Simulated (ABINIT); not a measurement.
**MgO (P6_3mc): G0W0 with ABINIT, start to end**

How does a plane-wave GW calculation on MgO (P6_3mc) run from the first input to the gap?

Calculated with ABINIT 10.8.3; PBEsol and many-body steps on it, plane waves.

**1. The structure**

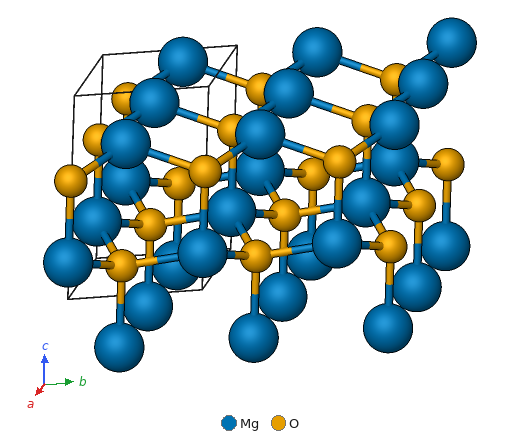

Start, viewed slightly off an axis; magnesium blue, oxygen orange. 3×3×1 cells are drawn. Some periodic images of atoms are drawn too.

The cell and positions are those that the Materials Project relaxed with its own functionals (PBE, PBE+U or r2SCAN), kept fixed. This is not the form that MgO usually takes at ambient conditions.

**2. Ground state**

This step: ABINIT 10.8.3; DFT, PBEsol, plane waves, norm-conserving pseudopotentials.

The ground-state density comes first.

File run.abi:

```
acell 3*1.0 Angstrom
rprim 
  3.307786986490 0.000000000027 0.000000000000
  -1.653893493269 2.864627560595 0.000000000000
  0.000000000000 0.000000000000 4.982881670000
ntypat 2
znucl 12 8
natom 4
typat 1 1 2 2
xred 
  0.333333333333 0.666666666667 0.002159740000
  0.666666666667 0.333333333333 0.502159740000
  0.333333333333 0.666666666667 0.402440260000
  0.666666666667 0.333333333333 0.902440260000
pp_dirpath "pseudos"
pseudos "Mg.upf, O.upf"
ecut 38
ngkpt 6 6 4
nshiftk 1
shiftk 0 0 0
kptopt 1
chksymbreak 0
nband 22
occopt 1
tolvrs 1e-10
nstep 60
prtwf 0
optforces 0
optstress 0
indata_prefix "in"
outdata_prefix "out"
tmpdata_prefix "tmp"
```

The run is started by

```console
OMP_NUM_THREADS=1 mpirun -n 4 abinit run.abi > log
```

Numbers of over 12 decimals in the logs are rounded to 6 here.

The log of the run:

```text
.Version 10.8.3 of ABINIT. v10.8.2 released Aug 2026.

 Symmetries : space group P6_3 m c (#186); Bravais hP (primitive hexag.)
================================================================================
 Values of the parameters that define the memory need of the present run
     intxc =       0    ionmov =       0      iscf =       7    lmnmax =       5
     lnmax =       5     mgfft =      54  mpssoang =       3    mqgrid =    3001
     natom =       4  nloc_mem =       1    nspden =       1   nspinor =       1
    nsppol =       1      nsym =      12    n1xccc =    2501    ntypat =       2
    occopt =       1   xclevel =       2
-    mband =          22        mffmem =           1         mkmem =           6
       mpw =        3588          nfft =       69984          nkpt =          21
================================================================================
  Rough estimation (10% accuracy) of disk space for files :
================================================================================

--------------------------------------------------------------------------------
------------- Echo of variables that govern the present computation ------------
--------------------------------------------------------------------------------
 -outvars: echo values of preprocessed input variables --------
            acell      1.8897261259E+00  1.8897261259E+00  1.8897261259E+00 Bohr

      chksymbreak           0
             ecut      3.80000000E+01 Hartree
-          fftalg         312

              ixc     -116133
              kpt      0.00000000E+00  0.00000000E+00  0.00000000E+00
                       1.66666667E-01  0.00000000E+00  0.00000000E+00
                       3.33333333E-01  0.00000000E+00  0.00000000E+00
                       5.00000000E-01  0.00000000E+00  0.00000000E+00
                       1.66666667E-01  1.66666667E-01  0.00000000E+00
                       3.33333333E-01  1.66666667E-01  0.00000000E+00
                       3.33333333E-01  3.33333333E-01  0.00000000E+00
                       0.00000000E+00  0.00000000E+00  2.50000000E-01
                       1.66666667E-01  0.00000000E+00  2.50000000E-01
   [... 10 further rows ...]
                       3.33333333E-01  1.66666667E-01  5.00000000E-01
                       3.33333333E-01  3.33333333E-01  5.00000000E-01
         kptrlatt        6    0    0      0    6    0      0    0    4
          kptrlen      3.75048689E+01
P           mkmem           6
            natom           4
            nband          22
            ngfft          36      36      54
             nkpt          21
            nstep          60
             nsym          12
           ntypat           2
              occ      2.000000  2.000000  2.000000  2.000000  2.000000  2.000000
                       2.000000  2.000000  2.000000  2.000000  2.000000  2.000000
                       2.000000  2.000000  2.000000  2.000000  0.000000  0.000000
                       0.000000  0.000000  0.000000  0.000000
        optforces           0
        optstress           0
            prtwf           0
            rprim      3.3077869865E+00  2.7000000000E-11  0.0000000000E+00
[...]
spgroup         186

           tolvrs      1.00000000E-10

             xred      3.3333333333E-01  6.6666666667E-01  2.1597400000E-03
[...]
znucl       12.00000    8.00000

================================================================================

 chkinp: Checking input parameters for consistency.

================================================================================
== DATASET  1 ==================================================================
-   mpi_nproc: 4, omp_nthreads: 1 (-1 if OMP is not activated)

--- !DatasetInfo
iteration_state: {dtset: 1, }
dimensions: {natom: 4, nkpt: 21, mband: 22, nsppol: 1, nspinor: 1, nspden: 1, mpw: 3588, }
cutoff_energies: {ecut:  38.0, pawecutdg:  -1.0, }
electrons: {nelect:   3.20000000E+01, charge:   0.00000000E+00, occopt:   1.00000000E+00, tsmear:   1.00000000E-02, }

 Real(R)+Recip(G) space primitive vectors, cartesian coordinates (Bohr,Bohr^-1):
 R(1)=  6.2508115  0.0000000  0.0000000  G(1)=  0.1599792  0.0923641  0.0000000
 R(2)= -3.1254057  5.4133615  0.0000000  G(2)=  0.0000000  0.1847281  0.0000000
 R(3)=  0.0000000  0.0000000  9.4162817  G(3)=  0.0000000  0.0000000  0.1061990
 Unit cell volume ucvol=  3.1862722E+02 bohr^3
 Angles (23,13,12)=  9.00000000E+01  9.00000000E+01  1.20000000E+02 degrees

 getcut: wavevector=  0.0000  0.0000  0.0000  ngfft=  36  36  54
         ecut(hartree)=     38.000   => boxcut(ratio)=   2.06660

--- Pseudopotential description ------------------------------------------------
- Mg Generated using ONCVPSP code by D. R. Hamann
- 12.00000  10.00000  180301                  znucl, zion, pspdat
12 -116133 1 -1 1510                          pspcod,pspxc,lmax,lloc,mmax
     nproj     2     2     0
  pspatm : epsatm=    9.18226799
         --- l  ekb(1:nproj) -->
[...]
pspatm: atomic psp has been read  and splines computed

- O Generated using ONCVPSP code by D. R. Hamann
-  8.00000   6.00000  180301                  znucl, zion, pspdat
12 -116133 2 -1 936                           pspcod,pspxc,lmax,lloc,mmax
     nproj     2     2     1
  pspatm : epsatm=    6.22910120
         --- l  ekb(1:nproj) -->
[...]
2   -1.335834
 pspatm: atomic psp has been read  and splines computed

   9.86327628E+02                                ecore*ucvol(ha*bohr**3)
--------------------------------------------------------------------------------

_setup2: Arith. and geom. avg. npw (full set) are    3564.771    3564.762

================================================================================

--- !BeginCycle
iteration_state: {dtset: 1, }
solver: {iscf: 7, nstep: 60, nline: 4, wfoptalg: 0, }
tolerances: {tolvrs: 1.00E-10, }

     iter   Etot(hartree)      deltaE(h)  residm     vres2
 ETOT  1  -151.45904139449    -1.515E+02 1.411E-01 8.507E+02
 ETOT  2  -151.45097332825     8.068E-03 1.166E-02 1.006E+03
 ETOT  3  -151.80292105416    -3.519E-01 1.010E-02 1.220E+01
 ETOT  4  -151.80654026092    -3.619E-03 1.328E-03 2.756E-01
 ETOT  5  -151.80656176708    -2.151E-05 5.158E-04 4.804E-02
 ETOT  6  -151.80657137005    -9.603E-06 3.499E-04 2.353E-03
 ETOT  7  -151.80657181473    -4.447E-07 1.015E-04 2.929E-05
 ETOT  8  -151.80657182419    -9.458E-09 1.247E-04 2.368E-06
 ETOT  9  -151.80657182455    -3.637E-10 2.645E-05 1.115E-07
 ETOT 10  -151.80657182458    -3.124E-11 4.217E-05 5.525E-10
 ETOT 11  -151.80657182458     1.791E-12 1.070E-05 2.856E-11

 At SCF step   11       vres2   =  2.86E-11 < tolvrs=  1.00E-10 =>converged.

--- !ResultsGS
iteration_state: {dtset: 1, }
comment   : Summary of ground state results
lattice_vectors:
- [  6.2508115,   0.0000000,   0.0000000, ]
- [ -3.1254057,   5.4133615,   0.0000000, ]
- [  0.0000000,   0.0000000,   9.4162817, ]
lattice_lengths: [   6.25081,    6.25081,    9.41628, ]
lattice_angles: [ 90.000,  90.000, 120.000, ] # degrees, (23, 13, 12)
lattice_volume:   3.1862722E+02
convergence: {deltae:  1.791E-12, res2:  2.856E-11, residm:  1.070E-05, diffor:  0.000E+00, }
etotal    :  -1.51806572E+02
entropy   :   0.00000000E+00
fermie    :   8.30057598E-02
cartesian_stress_tensor: null
pressure_GPa: null
xred      :
- [  3.3333E-01,   6.6667E-01,   2.1597E-03, Mg]
- [  6.6667E-01,   3.3333E-01,   5.0216E-01, Mg]
- [  3.3333E-01,   6.6667E-01,   4.0244E-01,  O]
- [  6.6667E-01,   3.3333E-01,   9.0244E-01,  O]
cartesian_forces: null
force_length_stats: {min: null, max: null, mean: null, }

 Integrated electronic density in atomic spheres:
 ------------------------------------------------
 Atom  Sphere_radius  Integrated_density
[...]
4        2.00000          6.26762334
================================================================================

 ----iterations are completed or convergence reached----

 Mean square residual over all n,k,spin=   57.487E-09; max=  10.704E-06
 reduced coordinates (array xred) for    4 atoms
       0.333333333333      0.666666666667      0.002159740000
       0.666666666667      0.333333333333      0.502159740000
       0.333333333333      0.666666666667      0.402440260000
       0.666666666667      0.333333333333      0.902440260000
 rms dE/dt=  0.0000E+00; max dE/dt=  0.0000E+00; dE/dt below (all hartree)
    1       0.000000000000      0.000000000000      0.000000000000
    2       0.000000000000      0.000000000000      0.000000000000
    3       0.000000000000      0.000000000000      0.000000000000
    4       0.000000000000      0.000000000000      0.000000000000

 cartesian coordinates (angstrom) at end:
    1     -1.6e-11     1.909752     0.010762
    2      1.653893     0.954876     2.502203
    3     -1.6e-11     1.909752     2.005312
    4      1.653893     0.954876     4.496753
 length scales=  1.889726125908  1.889726125908  1.889726125908 bohr
              =  1.000000000000  1.000000000000  1.000000000000 angstroms
 prteigrs : about to open file out_EIG
 Fermi (or HOMO) energy (hartree) =   0.08301   Average Vxc (hartree)=  -0.37585
 Eigenvalues (hartree) for nkpt=  21  k points:
 kpt#   1, nband= 22, wtk=  0.00694, kpt=  0.0000  0.0000  0.0000 (reduced coord)
  -2.54541   -2.54524   -1.33386   -1.33203   -1.33169   -1.33169   -1.33135   -1.33135
  -0.51013   -0.47903   -0.03885    0.05403    0.05403    0.06667    0.06667    0.08301
   0.20666    0.39239    0.45845    0.59763    0.59763    0.66826
 prteigrs : prtvol=0 or 1, do not print more k-points.

--- !EnergyTerms
iteration_state     : {dtset: 1, }
comment             : Components of total free energy in Hartree
kinetic             :  9.03335428210276E+01
hartree             :  4.94807355857032E+01
xc                  : -2.40310660687747E+01
Ewald energy        : -8.35302083942087E+01
psp_core            :  3.09555355590905E+00
local_psp           : -1.45572690320168E+02
non_local_psp       : -4.15824390040710E+01
total_energy        : -1.51806571824582E+02
total_energy_eV     : -4.13086726059697E+03
band_energy         : -2.77737050377900E+01

== END DATASET(S) ==============================================================
================================================================================

 -outvars: echo values of variables after computation  --------
           etotal     -1.5180657182E+02
            nband          22
             nkpt          21
          spgroup         186
 [... the other variables as echoed above ...]

 Calculation completed.
```

The job ended after 17 s (4 MPI ranks of Arm Neoverse V1, shared host; peak memory 0.31 GiB; 69 s of CPU time).

Numbers from this step:

* total energy: -4130.8673 eV
* gap: 3.365 eV
* k of the valence top: 0, 0, 0
* k of the conduction bottom: 0, 0, 0
* least direct gap: 3.365 eV

The gap is direct, at Γ.

(Continued in part 2 of 3.)

[Paths, hosts, dates, memory and timing lines, banners, echoed tables and standing remarks are left out of the program output.]

[Logs are printed without paths, hosts, clocks, repeated set-up lines and the standing remarks that a program may print on its own settings, such as how far it seeks lower states.]

[Runs of the session that timed out or met a known fault of the program may be left out.]

[Hosts, paths, dates, database ids (printed as entryN), source tags and the programs' standing remarks are cut or masked in the printed files.]

[G0W0 gaps are taken among the corrected bands and points alone; a level outside them can change the order at an edge.]

[Where the unnamed code stands beside ABINIT at settings called matched, ABINIT's density can come from a denser mesh and the files from another edition; pairs whose starting gaps differed by over 0.03 eV were left out, so agreement reads better than it is.]
